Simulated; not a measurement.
**Run report: Na2S, field-gradient calculation (part 1 of 2)**

The run: field-gradient calculation of Na2S (Pnma, 12 atoms in the cell). Method and program: DFT, r2SCAN, plane-wave PAW, default files, scalar-relativistic, no spin polarisation.

The structure derives from a Materials Project entry. It belongs to a series of runs on one base structure; here: functional r2SCAN.

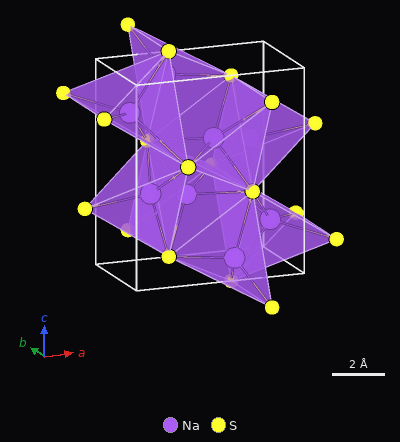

*The input geometry (polyhedral view of the cell of the calculation, seen slightly off an axis; polyhedra are completed across the faces of the cell).*

The input:
```yaml
crystal:
  lattice:
    - [7.06397447, 0.0, 0.0]
    - [0.0, 4.29268252, 0.0]
    - [0.0, 0.0, 8.31110711]
  atoms:
    - { symbol: Na, position: [0.644981, 0.25, 0.07293908] }
    - { symbol: Na, position: [0.97897362, 0.75, 0.16796275] }
    - { symbol: Na, position: [0.47897362, 0.75, 0.33203725] }
    - { symbol: Na, position: [0.855019, 0.75, 0.57293908] }
    - { symbol: Na, position: [0.02102638, 0.25, 0.83203725] }
    - { symbol: Na, position: [0.355019, 0.75, 0.92706092] }
    - { symbol: Na, position: [0.144981, 0.25, 0.42706092] }
    - { symbol: Na, position: [0.52102638, 0.25, 0.66796275] }
    - { symbol: S, position: [0.2531072, 0.25, 0.1123358] }
    - { symbol: S, position: [0.7531072, 0.25, 0.3876642] }
    - { symbol: S, position: [0.2468928, 0.75, 0.6123358] }
    - { symbol: S, position: [0.7468928, 0.75, 0.8876642] }
kpoints:
  mp_grid: { grid: [4, 7, 4] }
scf:
  occupations: { method: fermi_dirac, width: 0.01 }
hamiltonian:
  xc: r2scan
  pseudopotentials: { kind: paw }
output:
  forces: true
  stress: true
  populations: true
  efg:
    quadrupole_moments_barn: { Na: 0.104, S: -0.0694 }
    contact_densities: true
  write_density: true
  write_potential: true
  elf: true
  volumetric_format: npy
```

Machine: 1 thread of Arm Neoverse N1, 54 GiB of memory available, shared host.

Launch command:
```bash
dft run input.yaml --threads 1 --pin off --max-ram 3072MiB --backend cpu --events-out ev --progress --plain --runs-dir out
```

Output:
```
Engine: dft, aarch64-unknown-linux-gnu
Pseudopotentials: kind: paw
Pseudopotential: Na, paw, valence charge 9, recommended cutoff 500 eV (meta_gga), Na.paw
Pseudopotential: S, paw, valence charge 6, recommended cutoff 500 eV (meta_gga), S.paw
Functional definition: r2SCAN
  parameter k0 = 0.174
  parameter k1 = 0.065
  parameter a1 = 4.9479
  exchange = r2scan_x(k0 = k0, k1 = k1, a1 = a1)
  correlation = r2scan_c
Crystal: 12 atoms, lattice volume = 252.021 Å³
Basis set: ecut = 500 eV, 6365 PW (Γ), exchange–correlation on 216×128×256 points (64 copies of the dense FFT grid, shifted against one another)
Bands: 60, of which v1, the nominal top of the filled ones, is band 48 counted from 1 (47 counted from 0)
Symmetry: 8 space group operations
Space group: Pnma (ITA 62), of the structure as read, at distance tolerance 6.3e-5 Å
k-points: 36 of 112
Non-local potential: Na, projectors of the file, l = 0: 3, l = 1: 2, l = 2: 1
Non-local potential: S, projectors of the file, l = 0: 2, l = 1: 2, l = 2: 2
PAW form: soft (Blöchl's): semilocal exchange-correlation on the pseudo side does not see the compensation charge
PAW frozen core: Na, regenerated for the run's functional (the file was generated under x = pbe(κ = 0.804, μ = 0.2195149727645171), c = pbe(β = 0.06672455060314922))
PAW frozen core: S, regenerated for the run's functional (the file was generated under x = pbe(κ = 0.804, μ = 0.2195149727645171), c = pbe(β = 0.06672455060314922))
PAW one-centre angular grid: Na, 302 points (default); XC on 339 of its mesh's 2595 points in the sphere
PAW one-centre angular grid: S, 302 points (default); XC on 160 Gauss nodes
Initial density: superposition of atomic densities (neutral atoms: chi_scale 0, normalization atom), corrected by the library's trained network
Initial wavefunctions: pseudopotential atomic-orbital guess
Functional: x = r2scan, c = r2scan; τ floored in thin density (d = 2e-4 eV/Å³)
SCF iter   1: F=—  HF=-15546.963324 eV  |F-HF|=—  |Δ(HF+E_count)|=         —  Δρ=7.64e-3  dr2=6.79e-2  dr2_τ=1.47e-2  ethr=1.77e-3  ⟨swp⟩=6.7  Hψ=8176  notcnv=0  defer=19
preconditioner: auto → Resta (q_TF=auto, 2.323 Å⁻¹)  ε∞=2.8  [insulator: Δε(μ)=2.889 eV  Ē_g=9.853 eV  σ=0.010 eV  W_gap=1.00  n_scr=56 (ndim 8)  ℏωp=13.2 eV  f_vac=0.013  D(μ)=0.00/eV (n_scr^D=0)  ε∞_Penn≈2.8]
SCF iter   2: F=—  HF=-15547.033084 eV  |F-HF|=—  |Δ(HF+E_count)|=   6.98e-2  Δρ=2.60e-3  dr2=1.05e-2  dr2_τ=1.87e-3  ethr=7.07e-5  ⟨swp⟩=2.8  Hψ=4495  notcnv=0  defer=226
SCF iter   3: F=—  HF=-15547.033680 eV  |F-HF|=—  |Δ(HF+E_count)|=   5.95e-4  Δρ=8.19e-4  dr2=1.38e-3  dr2_τ=9.12e-5  ethr=1.10e-5  ⟨swp⟩=2.0  Hψ=3580  notcnv=0  defer=226
SCF iter   4: F=—  HF=-15547.033956 eV  |F-HF|=—  |Δ(HF+E_count)|=   2.76e-4  Δρ=7.38e-5  dr2=2.21e-5  dr2_τ=1.42e-6  ethr=1.43e-6  ⟨swp⟩=3.0  Hψ=3868  notcnv=0  defer=226
SCF iter   5: F=—  HF=-15547.034143 eV  |F-HF|=—  |Δ(HF+E_count)|=   1.87e-4  Δρ=2.58e-5  dr2=1.22e-6  dr2_τ=1.09e-7  ethr=2.30e-8  ⟨swp⟩=2.0  Hψ=2483  notcnv=0  defer=226
SCF iter   6: F=-15547.034144 eV  HF=-15547.034144 eV  |F-HF|=4.57e-8  |Δ(HF+E_count)|=   9.10e-7  Δρ=4.15e-6  dr2=2.94e-8  dr2_τ=2.50e-9  ethr=1.04e-10  ⟨swp⟩=14.7  Hψ=15436  notcnv=0
SCF 1 converged in 6 iterations: F = -15547.034144 eV  dr2 = 2.94e-8
  greatest PAW one-centre occupation: 1.000 electrons in one spin orbital (limit 2), on the Na atom at site 6 (counted from 0), in its partial waves of l = 0
SCF converged after 6 iterations
Free energy (F): -15547.034144 eV
Harris-Foulkes:  -15547.034144 eV  (|F-HF|=4.57e-8)
Internal energy: -15547.034144 eV  (E = F + TS)
E sigma→0 (E₀):  -15547.034144 eV
Fermi energy:    4.252624 eV
--- Per-component energies (eV) ---
  E_band       = -1804.042007
  E_kinetic    = 1399.005651
  E_local      = -10739.590614  (includes V_loc(G=0)·N_el)
  E_nonlocal   = 1040.422317
  E_hartree    = 3854.090847
  E_xc         = -666.394462
  E_vxc        = -826.837770  (∫ρ·V_xc dr)
  E_paw        = -4579.479302  (= ΣΔE_a)
  E_vpaw       = -442.415807  (= ΣTr[D̂ρ^β])
  E_aug_tail   = 0.000000  (compensation charges beyond the density's cutoff)
  E_vtau       = 57.198821  (kinetic-family band-sum trace: ∫τ·v_τ [+ j·A + Jᵃ·Aᵃ] dr)
  E_ewald      = -5854.439376
  E_core_change = -0.649205  (= ΣΔE_core)
  E_smearing   = -0.000000  (= −TS)
  E_closure    = -0.000000  (closes the sum)
  Σ components = -15547.034144   (vs F -15547.034144, Δ=0.00e0)
--- Forces (eV/Å), atoms counted from 1 ---
  atom   1  Na     0.01149264     0.00000000    -0.00425570
  atom   2  Na    -0.01491503     0.00000000     0.01362601
  atom   3  Na    -0.01491503     0.00000000    -0.01362601
  atom   4  Na    -0.01149264     0.00000000    -0.00425570
  atom   5  Na     0.01491503     0.00000000    -0.01362601
  atom   6  Na    -0.01149264     0.00000000     0.00425570
  atom   7  Na     0.01149264     0.00000000     0.00425570
  atom   8  Na     0.01491503     0.00000000     0.01362601
  atom   9  S      0.00596871    -0.00000000     0.00057912
  atom  10  S      0.00596871    -0.00000000    -0.00057912
  atom  11  S     -0.00596871    -0.00000000     0.00057912
  atom  12  S     -0.00596871    -0.00000000    -0.00057912
  max |Σ_I F_I| component: 5.20e-18 eV/Å
--- Stress (GPa, compression-positive) ---
        0.340774       0.000000       0.000000
        0.000000       0.121614       0.000000
        0.000000       0.000000       0.234143
  P = ⅓ Tr σ = 0.2322 GPa (2.322 kbar)
--- PAW observables at the nuclei: V_zz in 10²¹ V/m², potentials from the cell's mean, atoms counted from 1 ---
  atom   1  Na V_zz =    -0.614581   η = 0.4183   by run symmetry: allowed   C_q = -1.5455 MHz
            electrostatic potential = -976.477309 V   contact ρ = 5893.676199 e/Å³
  atom   2  Na V_zz =    +0.426403   η = 0.0200   by run symmetry: allowed   C_q = +1.0723 MHz
            electrostatic potential = -975.872426 V   contact ρ = 5893.024000 e/Å³
  atom   3  Na V_zz =    +0.426403   η = 0.0200   by run symmetry: allowed   C_q = +1.0723 MHz
            electrostatic potential = -975.872426 V   contact ρ = 5893.024000 e/Å³
  atom   4  Na V_zz =    -0.614581   η = 0.4183   by run symmetry: allowed   C_q = -1.5455 MHz
            electrostatic potential = -976.477309 V   contact ρ = 5893.676199 e/Å³
  atom   5  Na V_zz =    +0.426403   η = 0.0200   by run symmetry: allowed   C_q = +1.0723 MHz
            electrostatic potential = -975.872426 V   contact ρ = 5893.024000 e/Å³
  atom   6  Na V_zz =    -0.614581   η = 0.4183   by run symmetry: allowed   C_q = -1.5455 MHz
            electrostatic potential = -976.477309 V   contact ρ = 5893.676199 e/Å³
  atom   7  Na V_zz =    -0.614581   η = 0.4183   by run symmetry: allowed   C_q = -1.5455 MHz
            electrostatic potential = -976.477309 V   contact ρ = 5893.676199 e/Å³
  atom   8  Na V_zz =    +0.426403   η = 0.0200   by run symmetry: allowed   C_q = +1.0723 MHz
            electrostatic potential = -975.872426 V   contact ρ = 5893.024000 e/Å³
  atom   9  S  V_zz =    +0.624428   η = 0.7823   by run symmetry: allowed   C_q = -1.0478 MHz
            electrostatic potential = -1629.947580 V   contact ρ = 19734.735270 e/Å³
  atom  10  S  V_zz =    +0.624428   η = 0.7823   by run symmetry: allowed   C_q = -1.0478 MHz
            electrostatic potential = -1629.947580 V   contact ρ = 19734.735270 e/Å³
  atom  11  S  V_zz =    +0.624428   η = 0.7823   by run symmetry: allowed   C_q = -1.0478 MHz
            electrostatic potential = -1629.947580 V   contact ρ = 19734.735270 e/Å³
  atom  12  S  V_zz =    +0.624428   η = 0.7823   by run symmetry: allowed   C_q = -1.0478 MHz
            electrostatic potential = -1629.947580 V   contact ρ = 19734.735270 e/Å³
--- Band table (eV; the first three rows and the last of 36) ---
  k-point 0: bands = ["-50.3285", "-50.3280", "-50.3273", "-50.3268", "-49.8448", "-49.8448", "-49.8401", "-49.8401", "-20.7738", "-20.7725", "-20.7591", "-20.7574", "-20.7439", "-20.7435", "-20.7358", "-20.7321", "-20.7313", "-20.7284", "-20.7253", "-20.7225", "-20.3074", "-20.3043", "-20.2965", "-20.2955", "-20.2698", "-20.2675", "-20.2647", "-20.2633", "-20.2557", "-20.2499", "-20.2466", "-20.2447", "-8.1514", "-7.8186", "-7.8078", "-7.7803", "0.7151", "0.9402", "1.1562", "1.7904", "1.8663", "2.1799", "2.2978", "2.5541", "2.5988", "2.6673", "2.6781", "2.7931", "5.7091", "7.5197", "7.9639", "8.5705", "8.7490", "9.8124", "10.0096", "10.2801", "10.4444", "10.7876", "10.9375", "10.9387"]
  k-point 1: bands = ["-50.3284", "-50.3281", "-50.3272", "-50.3268", "-49.8448", "-49.8448", "-49.8401", "-49.8401", "-20.7739", "-20.7730", "-20.7586", "-20.7574", "-20.7437", "-20.7434", "-20.7353", "-20.7328", "-20.7309", "-20.7288", "-20.7248", "-20.7229", "-20.3070", "-20.3048", "-20.2963", "-20.2956", "-20.2694", "-20.2678", "-20.2645", "-20.2635", "-20.2550", "-20.2509", "-20.2463", "-20.2449", "-8.1162", "-7.9091", "-7.7721", "-7.7634", "0.8000", "1.0965", "1.3003", "1.4064", "1.9546", "2.2275", "2.2629", "2.3311", "2.5305", "2.6778", "2.6989", "2.7330", "6.1431", "7.7697", "7.9226", "8.5506", "8.8005", "9.8047", "9.8854", "10.0596", "10.2777", "10.5522", "10.8273", "10.8603"]
  k-point 2: bands = ["-50.3283", "-50.3283", "-50.3270", "-50.3270", "-49.8448", "-49.8448", "-49.8401", "-49.8401", "-20.7737", "-20.7737", "-20.7578", "-20.7578", "-20.7434", "-20.7434", "-20.7341", "-20.7341", "-20.7299", "-20.7299", "-20.7238", "-20.7238", "-20.3059", "-20.3059", "-20.2960", "-20.2960", "-20.2685", "-20.2685", "-20.2640", "-20.2640", "-20.2530", "-20.2530", "-20.2456", "-20.2456", "-8.0239", "-8.0239", "-7.7579", "-7.7579", "1.0432", "1.0432", "1.5016", "1.5016", "1.7039", "1.7039", "2.4198", "2.4198", "2.5481", "2.5481", "2.6975", "2.6975", "7.0305", "7.0305", "8.7017", "8.7017", "8.9140", "8.9140", "9.9617", "9.9617", "10.3594", "10.3594", "10.4493", "10.4493"]
  k-point 35: bands = ["-50.3277", "-50.3277", "-50.3274", "-50.3274", "-49.8429", "-49.8429", "-49.8419", "-49.8419", "-20.7688", "-20.7688", "-20.7654", "-20.7654", "-20.7384", "-20.7384", "-20.7373", "-20.7373", "-20.7316", "-20.7316", "-20.7303", "-20.7303", "-20.3102", "-20.3102", "-20.3096", "-20.3096", "-20.2620", "-20.2620", "-20.2617", "-20.2617", "-20.2499", "-20.2499", "-20.2483", "-20.2483", "-7.7566", "-7.7566", "-7.7521", "-7.7521", "0.8984", "0.8984", "0.8993", "0.8993", "1.9809", "1.9809", "1.9962", "1.9962", "2.3285", "2.3285", "2.3469", "2.3469", "7.5961", "7.5961", "7.6520", "7.6520", "9.1492", "9.1492", "9.2611", "9.2611", "10.9737", "10.9737", "11.1845", "11.1845"]
--- Löwdin populations: 12 sites ---
  site symbol       q [e]
     0     Na      8.3635
     1     Na      8.3449
     2     Na      8.3449
     3     Na      8.3635
     4     Na      8.3449
     5     Na      8.3635
     6     Na      8.3635
     7     Na      8.3449
     8      S      7.1980
     9      S      7.1980
    10      S      7.1980
    11      S      7.1980
  spilling = 0.003900 (of n_electrons = 96.000000)
```

Cost: the run behind this (12 atoms in its input) needed 2.9 min (wall time) on one thread of Arm Neoverse N1. The machine was shared, so the time is rough. The program was a development build.
